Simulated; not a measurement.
**Charge state +1 of V_Li in LiTaF6 (R-3)**

Wanted: the geometry of V_Li at charge +1 in LiTaF6 (R-3), and the states that it brings. We take a cell of 64 host atoms with 1 Li taken out.

Main program and level: unnamed code; plane-wave PAW DFT, PBEsol; relaxation and single points of a defect supercell at fixed charge in a uniform background.

## (1) The starting structure

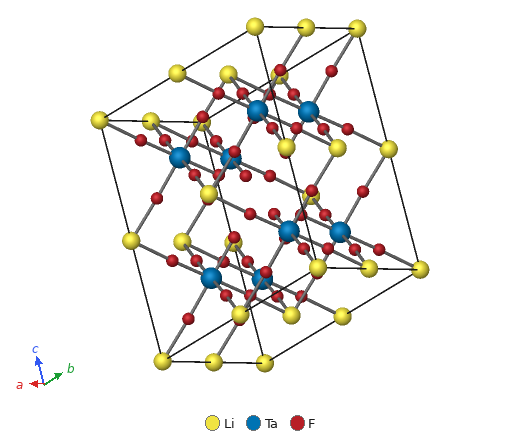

Start, viewed from a free direction; lithium yellow, tantalum blue, fluorine red. Bonds to atoms that aren't drawn are left out. Some periodic images of atoms are drawn too.

The cell holds 63 atoms: 7 Li, 8 Ta and 48 F. Its edges and angles: a = 11.134 Å, b = 11.134 Å, c = 11.134 Å, α = 60.0°, β = 60.0°, γ = 60.0°. It derives from LiTaF6 (space group R-3). Nearest the centre at fractional (0.250, 0.750, 0.750): F28 at 2.03 Å, F30 at 2.03 Å, F29 at 2.03 Å, F26 at 2.03 Å, F31 at 2.03 Å, F27 at 2.03 Å, Ta2 at 3.94 Å, Ta49 at 3.94 Å. The cell carries charge +1.

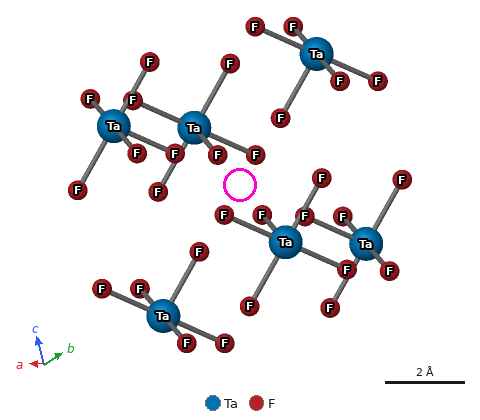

The atoms within 5 Å of the centre. A ring marks the centre wherever it is empty.

Known beforehand: the electronic dielectric constant, 2.05, and the static one, 6.02, from a response run on this crystal (DFPT, PBEsol) at that run's own cell.

The cell's shortest repeat is 11.1 Å.

Spin is on, and the cell's moment is fixed at 2 μB.

## (2) Geometry, PBEsol

Random displacements of about 0.05 Å break the site symmetry at the start, so that the relaxation can reach a distorted minimum if there is one. Forces are taken at one point at (¼, ¼, ¼). The cell holds 1 electron fewer than the neutral one, with a uniform background that keeps it neutral on the whole. The moment is locked at 2 μB to get this spin state; other moments, where tried, are runs of their own.

A first try with fixed occupations did not converge (112 cycles in all, 3.3 min). This run has a Fermi–Dirac width of 0.01 eV.

Contents of qp1_M2.relax_smeared/input.yaml:

```yaml
crystal:
  lattice:
    - [5.56337654, 3.21201698, 9.09339948]
    - [-5.56337654, 3.21201698, 9.09339948]
    - [0.0, -6.42403385, 9.09339952]
  atoms:
    - { symbol: Li, position: [0.25, 0.25, 0.25] }
    - { symbol: Ta, position: [0.0, 0.0, 0.0] }
    - { symbol: F, position: [0.37582076, 0.12111146, 0.38199118] }
    - { symbol: F, position: [0.12111146, 0.38199118, 0.37582076] }
    - { symbol: F, position: [0.38199118, 0.37582076, 0.12111146] }
    - { symbol: F, position: [0.12417924, 0.37888854, 0.11800882] }
    - { symbol: F, position: [0.37888854, 0.11800882, 0.12417924] }
    - { symbol: F, position: [0.11800882, 0.12417924, 0.37888854] }
    - { symbol: Li, position: [0.25, 0.25, 0.75] }
    - { symbol: Ta, position: [0.0, 0.0, 0.5] }
    - { symbol: F, position: [0.37582076, 0.12111146, 0.88199118] }
    - { symbol: F, position: [0.12111146, 0.38199118, 0.87582076] }
    - { symbol: F, position: [0.38199118, 0.37582076, 0.62111146] }
    - { symbol: F, position: [0.12417924, 0.37888854, 0.61800882] }
    - { symbol: F, position: [0.37888854, 0.11800882, 0.62417924] }
    - { symbol: F, position: [0.11800882, 0.12417924, 0.87888854] }
    - { symbol: Li, position: [0.25, 0.75, 0.25] }
    - { symbol: Ta, position: [0.0, 0.5, 0.0] }
    - { symbol: F, position: [0.37582076, 0.62111146, 0.38199118] }
    - { symbol: F, position: [0.12111146, 0.88199118, 0.37582076] }
    - { symbol: F, position: [0.38199118, 0.87582076, 0.12111146] }
    - { symbol: F, position: [0.12417924, 0.87888854, 0.11800882] }
    - { symbol: F, position: [0.37888854, 0.61800882, 0.12417924] }
    - { symbol: F, position: [0.11800882, 0.62417924, 0.37888854] }
    - { symbol: Ta, position: [0.0, 0.5, 0.5] }
    - { symbol: F, position: [0.37582076, 0.62111146, 0.88199118] }
    - { symbol: F, position: [0.12111146, 0.88199118, 0.87582076] }
    - { symbol: F, position: [0.38199118, 0.87582076, 0.62111146] }
    - { symbol: F, position: [0.12417924, 0.87888854, 0.61800882] }
    - { symbol: F, position: [0.37888854, 0.61800882, 0.62417924] }
    - { symbol: F, position: [0.11800882, 0.62417924, 0.87888854] }
    - { symbol: Li, position: [0.75, 0.25, 0.25] }
    - { symbol: Ta, position: [0.5, 0.0, 0.0] }
    - { symbol: F, position: [0.87582076, 0.12111146, 0.38199118] }
    - { symbol: F, position: [0.62111146, 0.38199118, 0.37582076] }
    - { symbol: F, position: [0.88199118, 0.37582076, 0.12111146] }
    - { symbol: F, position: [0.62417924, 0.37888854, 0.11800882] }
    - { symbol: F, position: [0.87888854, 0.11800882, 0.12417924] }
    - { symbol: F, position: [0.61800882, 0.12417924, 0.37888854] }
    - { symbol: Li, position: [0.75, 0.25, 0.75] }
    - { symbol: Ta, position: [0.5, 0.0, 0.5] }
    - { symbol: F, position: [0.87582076, 0.12111146, 0.88199118] }
    - { symbol: F, position: [0.62111146, 0.38199118, 0.87582076] }
    - { symbol: F, position: [0.88199118, 0.37582076, 0.62111146] }
    - { symbol: F, position: [0.62417924, 0.37888854, 0.61800882] }
    - { symbol: F, position: [0.87888854, 0.11800882, 0.62417924] }
    - { symbol: F, position: [0.61800882, 0.12417924, 0.87888854] }
    - { symbol: Li, position: [0.75, 0.75, 0.25] }
    - { symbol: Ta, position: [0.5, 0.5, 0.0] }
    - { symbol: F, position: [0.87582076, 0.62111146, 0.38199118] }
    - { symbol: F, position: [0.62111146, 0.88199118, 0.37582076] }
    - { symbol: F, position: [0.88199118, 0.87582076, 0.12111146] }
    - { symbol: F, position: [0.62417924, 0.87888854, 0.11800882] }
    - { symbol: F, position: [0.87888854, 0.61800882, 0.12417924] }
    - { symbol: F, position: [0.61800882, 0.62417924, 0.37888854] }
    - { symbol: Li, position: [0.75, 0.75, 0.75] }
    - { symbol: Ta, position: [0.5, 0.5, 0.5] }
    - { symbol: F, position: [0.87582076, 0.62111146, 0.88199118] }
    - { symbol: F, position: [0.62111146, 0.88199118, 0.87582076] }
    - { symbol: F, position: [0.88199118, 0.87582076, 0.62111146] }
    - { symbol: F, position: [0.62417924, 0.87888854, 0.61800882] }
    - { symbol: F, position: [0.87888854, 0.61800882, 0.62417924] }
    - { symbol: F, position: [0.61800882, 0.62417924, 0.87888854] }
  host:
    repeats: [2, 2, 2]
    atoms:
      - { symbol: Li, position: [0.5, 0.5, 0.5] }
      - { symbol: Ta, position: [0.0, 0.0, 0.0] }
      # ... 6 more atoms of the perfect host
total_charge: 1
basis:
  ecutwfc: 420
  xc_grid: 2
hamiltonian:
  xc: pbesol
kpoints:
  mp_grid: { grid: [1, 1, 1], shift: [0.25, 0.25, 0.25] }
magnetization:
  spin_polarized: true
  initial_magnetization: 2
  spin_locking: { lock_magnetization: hard }
scf:
  occupations: { method: fermi_dirac, width: 0.01 }
  max_iter: 60
output:
  forces: true
  charged_corrections:
    epsilon: 2.05
    static_epsilon: 6.02
    defect_position: [0.25, 0.75, 0.75]
relax:
  f_tol: 0.02
  max_steps: 80
  random_displacement: { amplitude: 0.05, seed: 9354 }
checkpoint:
  write: "../qp1_M2.relax_smeared.run"
  compress: false
  write_wavefunctions: true
  write_every: 100000
```

The run is started by

```console
$ dft run input.yaml --threads 4 --pin off --max-ram 7536MiB --backend cpu --events-out ev --progress --plain --runs-dir out
```

Numbers of over 12 decimals in the logs are rounded to 6 here.

Output:

```text
[... repeated set-up lines and file paths are left out, and long positions are rounded to six places ...]
Engine: dft, aarch64-unknown-linux-gnu
Pseudopotentials: kind: paw
Pseudopotential: Li, paw, valence charge 3, recommended cutoff 420 eV (normal), Li.paw
Pseudopotential: Ta, paw, valence charge 13, recommended cutoff 420 eV (normal), Ta.paw
Pseudopotential: F, paw, valence charge 7, recommended cutoff 420 eV (normal), F.paw
Functional definition: PBEsol
  exchange = pbesol_x
  correlation = pbesol_c
Crystal: 63 atoms, lattice volume = 974.976 Å³
Basis set: ecut = 420 eV, 19063 PW (Γ), exchange–correlation on 150×150×150 points (8 copies of the dense FFT grid, shifted against one another)
Bands: 294, of which v1, the nominal top of the filled ones, is band 230 counted from 1 (229 counted from 0)
Symmetry: 1 space group operations
k-points: 1
Non-local potential: Li, projectors of the file, l = 0: 3, l = 1: 2, l = 2: 1
Non-local potential: Ta, projectors of the file, l = 0: 3, l = 1: 2, l = 2: 2, l = 3: 1
Non-local potential: F, projectors of the file, l = 0: 2, l = 1: 2, l = 2: 1
PAW form: soft (Blöchl's): semilocal exchange-correlation on the pseudo side does not see the compensation charge
PAW frozen core: Ta, regenerated for the run's functional, and the local potential with it (the file was generated under x = pbe(κ = 0.804, μ = 0.219515), c = pbe(β = 0.066725))
PAW frozen core: F, regenerated for the run's functional, and the local potential with it (the file was generated under x = pbe(κ = 0.804, μ = 0.219515), c = pbe(β = 0.066725))
PAW one-centre angular grid: Li, 110 points (default); XC on 64 Gauss nodes
PAW one-centre angular grid: Ta, 590 points (default); XC on 64 Gauss nodes
PAW one-centre angular grid: F, 110 points (default); XC on 64 Gauss nodes
Initial density: superposition of atomic densities (chi_scale 0.1, normalization cell, long waves kept (reshape's long-wave potential 0.23 eV rms))
Starting moments: Σ|m| = 2 μB on 63 of 63 sites
Initial wavefunctions: pseudopotential atomic-orbital guess
Functional: x = pbesol(κ = 0.804, μ = 0.123457), c = pbesol(β = 0.046)
SCF iter   1: F=—  HF=-118345.493466 eV  |F-HF|=—  |Δ(HF+E_count)|=         —  Δρ=4.06e-2 (↑3.74e-2 ↓4.06e-2)  dr2=8.72e1  dr2_m=2.59e-1  M=2.000 μB ∫|m|=2.061 μB  β_m=0.30  ethr=3.10e-3  ⟨swp⟩=6.0  Hψ=2178  notcnv=0  defer=10
preconditioner: auto → Resta (q_TF=auto, 2.407 Å⁻¹)  ε∞=3.7  [insulator: Δε(μ)=0.153 eV  Ē_g=14.166 eV  σ=0.010 eV  W_gap=0.59  n_scr=258 (ndim 8)  ℏωp=23.2 eV  f_vac=0.210  D(μ)=65.20/eV (n_scr^D=706)  ε∞_Penn≈3.7]
spin=Collinear: Resta preconditioning applied to the charge; magnetization (m = ρ↑ − ρ↓) channel mixes plain (no charge-response kernel on spin).
SCF iter   2: F=—  HF=-118335.861156 eV  |F-HF|=—  |Δ(HF+E_count)|=    9.63e0  Δρ=2.04e-2 (↑1.88e-2 ↓2.04e-2)  dr2=2.47e1  dr2_m=1.48e-1  M=2.000 μB ∫|m|=2.094 μB  β_m=0.44  ethr=3.10e-3  ⟨swp⟩=3.0  Hψ=1186  notcnv=0  defer=88
SCF iter   3: F=—  HF=-118349.207067 eV  |F-HF|=—  |Δ(HF+E_count)|=    1.33e1  Δρ=7.82e-3 (↑7.82e-3 ↓7.15e-3)  dr2=2.58e0  dr2_m=2.30e-2  M=2.000 μB ∫|m|=2.168 μB  β_m=0.64  ethr=3.10e-3  ⟨swp⟩=3.0  Hψ=1182  notcnv=0  defer=90
SCF iter   4: F=—  HF=-118357.327403 eV  |F-HF|=—  |Δ(HF+E_count)|=    8.12e0  Δρ=3.79e-3 (↑3.63e-3 ↓3.79e-3)  dr2=8.56e-1  dr2_m=5.19e-3  M=2.000 μB ∫|m|=2.226 μB  β_m=0.82  ethr=5.62e-4  ⟨swp⟩=4.5  Hψ=1273  notcnv=0  defer=93
SCF iter   5: F=—  HF=-118358.015766 eV  |F-HF|=—  |Δ(HF+E_count)|=   6.88e-1  Δρ=2.37e-3 (↑1.89e-3 ↓2.37e-3)  dr2=1.07e-1  dr2_m=1.32e-3  M=2.000 μB ∫|m|=2.257 μB  β_m=0.73  ethr=1.86e-4  ⟨swp⟩=4.0  Hψ=1005  notcnv=0  defer=94
SCF iter   6: F=—  HF=-118358.020177 eV  |F-HF|=—  |Δ(HF+E_count)|=         —  Δρ=8.20e-4 (↑7.12e-4 ↓8.20e-4)  dr2=2.86e-2  dr2_m=2.55e-4  M=2.000 μB ∫|m|=2.265 μB  β_m=0.73  ethr=2.34e-5  ⟨swp⟩=3.5  Hψ=1003  notcnv=0  defer=94
SCF iter   7: F=—  HF=-118358.056833 eV  |F-HF|=—  |Δ(HF+E_count)|=   3.67e-2  Δρ=5.20e-4 (↑2.50e-4 ↓5.20e-4)  dr2=5.87e-3  dr2_m=5.29e-4  M=2.000 μB ∫|m|=2.265 μB  β_m=0.86  ethr=6.23e-6  ⟨swp⟩=7.0  Hψ=990  notcnv=0  defer=90
SCF iter   8: F=—  HF=-118358.063051 eV  |F-HF|=—  |Δ(HF+E_count)|=   6.22e-3  Δρ=3.69e-4 (↑2.03e-4 ↓3.69e-4)  dr2=2.22e-3  dr2_m=1.82e-4  M=2.000 μB ∫|m|=2.264 μB  β_m=0.73  ethr=1.28e-6  ⟨swp⟩=4.0  Hψ=968  notcnv=0  defer=90
SCF iter   9: F=—  HF=-118358.063834 eV  |F-HF|=—  |Δ(HF+E_count)|=   7.83e-4  Δρ=1.30e-4 (↑6.83e-5 ↓1.30e-4)  dr2=2.28e-4  dr2_m=4.48e-5  M=2.000 μB ∫|m|=2.264 μB  β_m=0.79  ethr=4.84e-7  ⟨swp⟩=2.0  Hψ=948  notcnv=0  defer=90
SCF iter  10: F=—  HF=-118358.064017 eV  |F-HF|=—  |Δ(HF+E_count)|=   1.83e-4  Δρ=8.25e-5 (↑2.11e-5 ↓8.25e-5)  dr2=8.64e-5  dr2_m=1.39e-5  M=2.000 μB ∫|m|=2.264 μB  β_m=0.89  ethr=4.95e-8  ⟨swp⟩=2.0  Hψ=951  notcnv=0  defer=90
SCF iter  11: F=—  HF=-118358.064046 eV  |F-HF|=—  |Δ(HF+E_count)|=   2.85e-5  Δρ=3.23e-5 (↑1.68e-5 ↓3.23e-5)  dr2=1.63e-5  dr2_m=1.44e-6  M=2.000 μB ∫|m|=2.264 μB  β_m=0.73  ethr=1.88e-8  ⟨swp⟩=2.0  Hψ=900  notcnv=0  defer=90
SCF iter  12: F=—  HF=-118358.064047 eV  |F-HF|=—  |Δ(HF+E_count)|=   1.45e-6  Δρ=1.06e-5 (↑5.33e-6 ↓1.06e-5)  dr2=1.40e-6  dr2_m=2.83e-7  M=2.000 μB ∫|m|=2.264 μB  β_m=0.76  ethr=3.54e-9  ⟨swp⟩=2.0  Hψ=970  notcnv=0  defer=90
SCF iter  13: F=—  HF=-118358.064048 eV  |F-HF|=—  |Δ(HF+E_count)|=   7.69e-7  Δρ=2.61e-6 (↑1.86e-6 ↓2.61e-6)  dr2=1.47e-7  dr2_m=7.43e-9  M=2.000 μB ∫|m|=2.264 μB  β_m=0.78  ethr=3.04e-10  ⟨swp⟩=2.0  Hψ=926  notcnv=0  defer=90
SCF iter  14: F=—  HF=-118358.064048 eV  |F-HF|=—  |Δ(HF+E_count)|=   1.42e-7  Δρ=1.21e-5 (↑1.19e-6 ↓1.21e-5)  dr2=1.76e-6  dr2_m=3.08e-7  M=2.000 μB ∫|m|=2.264 μB  β_m=0.74  ethr=3.19e-11  ⟨swp⟩=1.0  Hψ=1546  notcnv=0
SCF iter  15: F=-118358.064048 eV  HF=-118358.064048 eV  |F-HF|=4.19e-8  |Δ(HF+E_count)|=   3.58e-8  Δρ=1.87e-6 (↑4.69e-7 ↓1.87e-6)  dr2=5.25e-8  dr2_m=7.19e-9  M=2.000 μB ∫|m|=2.264 μB  ethr=3.19e-11  ⟨swp⟩=2.0  Hψ=876  notcnv=0
SCF 1 converged in 15 iterations: F = -118358.064048 eV  dr2 = 5.25e-8
  greatest PAW one-centre occupation: 1.000 electrons in one spin orbital (limit 2), on the Ta atom at site 24 (counted from 0), in its partial waves of l = 0
relax step   1: F+E_penalty+E_count = -118358.06404802 eV  Δ(F+E_penalty+E_count) = +0.000e0 eV  max|allowed force component| = 2.693e0 eV/Å  Δτ_max = 0.0000 Å  (15 SCF iters, dr2 threshold 1.00e-5 eV, accepted)
[...]
relax step   2: F+E_penalty+E_count = -118358.83707926 eV  Δ(F+E_penalty+E_count) = -7.730e-1 eV  max|allowed force component| = 1.089e0 eV/Å  Δτ_max = 0.0719 Å  (12 SCF iters, dr2 threshold 1.00e-4 eV, accepted)
relax step   3: F+E_penalty+E_count = -118358.99689047 eV  Δ(F+E_penalty+E_count) = -1.598e-1 eV  max|allowed force component| = 1.014e-1 eV/Å  Δτ_max = 0.0665 Å  (9 SCF iters, dr2 threshold 7.41e-5 eV, accepted)
relax step   4: F+E_penalty+E_count = -118359.00225605 eV  Δ(F+E_penalty+E_count) = -5.366e-3 eV  max|allowed force component| = 3.524e-2 eV/Å  Δτ_max = 0.0290 Å  (10 SCF iters, dr2 threshold 6.43e-7 eV, accepted)
[...]
relax step   5: F+E_penalty+E_count = -118359.00306224 eV  Δ(F+E_penalty+E_count) = -8.062e-4 eV  max|allowed force component| = 3.671e-3 eV/Å  Δτ_max = 0.0097 Å  (11 SCF iters, accepted)
NSCF: frozen V_eff on 1 k-points
the band table was solved once a step of the walk had ended and its energy, with any forces and stress, was formed, with the checks that follow a solve (2199 applications of the Hamiltonian). They found nothing against the state; [...]
SCF converged after 11 iterations
Stability checked in part: among states of this total moment the steps that led to this state did not find it unstable. No probe was made; neither looks for a lower state of another moment (fixed_total_moment; see scf.lower_state_search)
Magnetization: 2.0000 μB (231.0000 up, 229.0000 down)
Absolute magnetization: 2.2729 μB (∫|ρ↑−ρ↓|, with the PAW one-centre terms)
Spin contamination: 0.0014 ħ² per cell (⟨S²⟩ above its minimum at these occupations)
Per-site moments (μB) at R_I (Å): [(-0.00026362, 0.835180), (-0.00566148, 0.773271), (0.038848, 0.788132), [... 60 left out ...]
Free energy (F): -118359.003062 eV
Harris-Foulkes:  -118359.003062 eV  (|F-HF|=8.66e-9)
Internal energy: -118358.974370 eV  (E = F + TS)
E sigma→0 (E₀):  -118358.988716 eV
Entropy (-TS):   -0.028692 eV (-0.455 meV/atom)
Fermi energy:    -1.137778 (↑ 2.008356, ↓ -1.137839) eV
--- Per-component energies (eV) ---
  E_band       = -6062.587804
  E_kinetic    = 12882.078360
  E_local      = -47598.757565  (includes V_loc(G=0)·N_el)
  E_nonlocal   = 3442.527784
  E_hartree    = 17948.285430
  E_xc         = -5537.659270
  E_vxc        = -6530.419551  (∫ρ·V_xc dr)
  E_paw        = -75607.535714  (= ΣΔE_a)
  E_vpaw       = -4154.686271  (= ΣTr[D̂ρ^β])
  E_aug_tail   = 0.098979  (compensation charges beyond the density's cutoff)
  E_ewald      = -23891.758793
  E_core_change = 3.746418  (= ΣΔE_core)
  E_smearing   = -0.028692  (= −TS)
  E_closure    = -0.000000  (closes the sum)
  E_deformation_potential = 9.666166  (in the stress; not in F)
  Σ components = -118359.003062   (vs F -118359.003062, Δ=0.00e0)
--- Forces (eV/Å), atoms counted from 1 ---
  atom   1  Li     0.00008256     0.00062525    -0.00029084
  atom   2  Ta    -0.00197164     0.00075467    -0.00297725
  [... 7 atoms left out ...]
  atom  10  Ta    -0.00253504     0.00117862     0.00367117
  [... 15 atoms left out ...]
  atom  26  F      0.00235386    -0.00095563     0.00249277
  atom  27  F     -0.00211286    -0.00190847     0.00203943
  atom  28  F     -0.00044579     0.00200250     0.00188291
  atom  29  F     -0.00187535     0.00059879    -0.00216475
  atom  30  F      0.00186296     0.00166999    -0.00202426
  atom  31  F      0.00005575    -0.00204755    -0.00168735
  [... 9 atoms left out ...]
  atom  41  Ta    -0.00022386     0.00139051    -0.00202982
  [... 7 atoms left out ...]
  atom  49  Ta     0.00135824    -0.00079238    -0.00316574
  [... 14 atoms left out ...]
  max |Σ_I F_I| component: 3.30e-5 eV/Å
--- Charged-cell corrections in eV (Makov–Payne, q = +1.000 e, ε = 6.020) ---
  F (periodic)     = -118359.003062  (uncorrected; the corrections below are reported, never added to it)
  E_corr1          = +0.348364  (monopole, q²α_M/2εL)
  F Makov-Payne    = -118358.654698  (F + E_corr1; no measured alignment; for a localised charge, not one spread in a band: unchecked)
  no potential alignment in this run, which stands beside a crystal: run the host's input off dft write-host-input, and read the two finished runs by dft place-levels (neither reads a slab, a wire or a sheet, whose cell leaves a vacuum)
--- Band table (eV) ---
  k-point 0 ↑: bands = ["-67.2571", "-67.2571", "-67.2570", "-67.2570", [... 286 left out ...] "12.4010", "12.4983", "12.4986", "12.7230"]
  k-point 0 ↓: bands = ["-67.2634", "-67.2634", "-67.2633", "-67.2633", [... 286 left out ...] "12.4198", "12.5169", "12.5172", "12.7389"]
--- Relaxed structure (5 steps of the walk, 5 accepted, 0 SCFs on fresh bases) ---
  F+E_penalty+E_count = -118359.00306224 eV   max|allowed force component| = 3.671e-3 eV/Å
  atoms:
    - { symbol: Li, position: [0.250527, 0.250034, 0.249454] }
    - { symbol: Ta, position: [0.001053, -0.000325, -0.001011] }
    [... 7 atoms left out ...]
    - { symbol: Ta, position: [0.001080, -0.000487, 0.499872] }
    [... 15 atoms left out ...]
    - { symbol: F, position: [0.380250, 0.619495, 0.880509] }
    - { symbol: F, position: [0.120377, 0.881590, 0.878890] }
    - { symbol: F, position: [0.382104, 0.879530, 0.618445] }
    - { symbol: F, position: [0.120771, 0.880636, 0.618379] }
    - { symbol: F, position: [0.380907, 0.618580, 0.619854] }
    - { symbol: F, position: [0.119092, 0.620542, 0.880300] }
    [... 9 atoms left out ...]
    - { symbol: Ta, position: [0.500204, -0.000387, 0.499847] }
    [... 7 atoms left out ...]
    - { symbol: Ta, position: [0.499997, 0.500591, -0.001035] }
    [... 14 atoms left out ...]
```

It took 4 min on 4 threads of Arm Neoverse V1, shared host; peak memory 3.2 GiB; 16 min of CPU time.

Step by step:

| step | energy less that of the first step (eV) | largest force component (eV/Å) |
| --- | --- | --- |
| 1 | 0.0000 | 2.6926 |
| 2 | -0.7730 | 1.0888 |
| 3 | -0.9328 | 0.1014 |
| 4 | -0.9382 | 0.0352 |
| 5 | -0.9390 | 0.0037 |

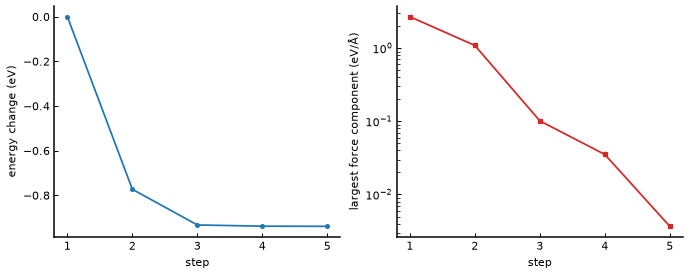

Energy and largest force along the relaxation.

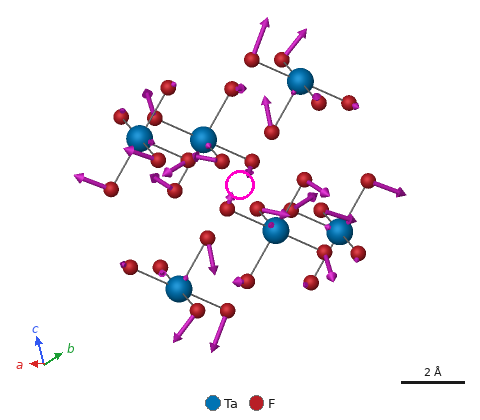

Displacements in the relaxation from the typed sites near the centre, exaggerated, the mean shift taken out; the longest in the cell stands for 0.04 Å. A ring marks the centre wherever it is empty.

The atoms that moved most (Å, from the sites as typed, ahead of the random displacement, the mean shift of all atoms taken out):

| atom | dx | dy | dz | length |
| --- | --- | --- | --- | --- |
| F6 | -0.007 | -0.041 | -0.014 | 0.044 |
| F3 | 0.007 | 0.040 | 0.013 | 0.043 |
| F22 | -0.027 | -0.025 | 0.022 | 0.043 |
| F19 | 0.027 | 0.025 | -0.022 | 0.043 |
| F46 | -0.031 | 0.018 | -0.019 | 0.040 |
| F60 | -0.031 | 0.012 | -0.023 | 0.040 |
| F43 | 0.030 | -0.018 | 0.018 | 0.040 |
| F63 | 0.030 | -0.012 | 0.023 | 0.039 |

The largest force component ends at 0.0037 eV/Å, within the tolerance of 0.02 eV/Å. The energy fell by 0.94 eV, counted from the randomly displaced start.

The atoms nearest to the centre after the run:

| atom | distance (Å) |
| --- | --- |
| F31 | 2.049 |
| F27 | 2.050 |
| F26 | 2.052 |
| F29 | 2.053 |
| F30 | 2.059 |
| F28 | 2.059 |
| Ta18 | 3.924 |
| Ta2 | 3.925 |
| Ta49 | 3.927 |
| Ta10 | 3.928 |
| Ta57 | 3.933 |
| Ta41 | 3.934 |

[end of part 1 of 2]

[Logs are printed without paths, hosts, clocks, repeated set-up lines and the standing remarks that a program may print on its own settings, such as how far it seeks lower states.]

[Hosts, paths, dates, database ids (printed as entryN), source tags and the programs' standing remarks are cut or masked in the printed files.]

[A defect's name tells the site on which it was built; relaxed atoms can leave that site.]

[For some hosts the program warned that the k-mesh of the response run may be too coarse for force constants and the static dielectric constant; such warnings are not shown here.]
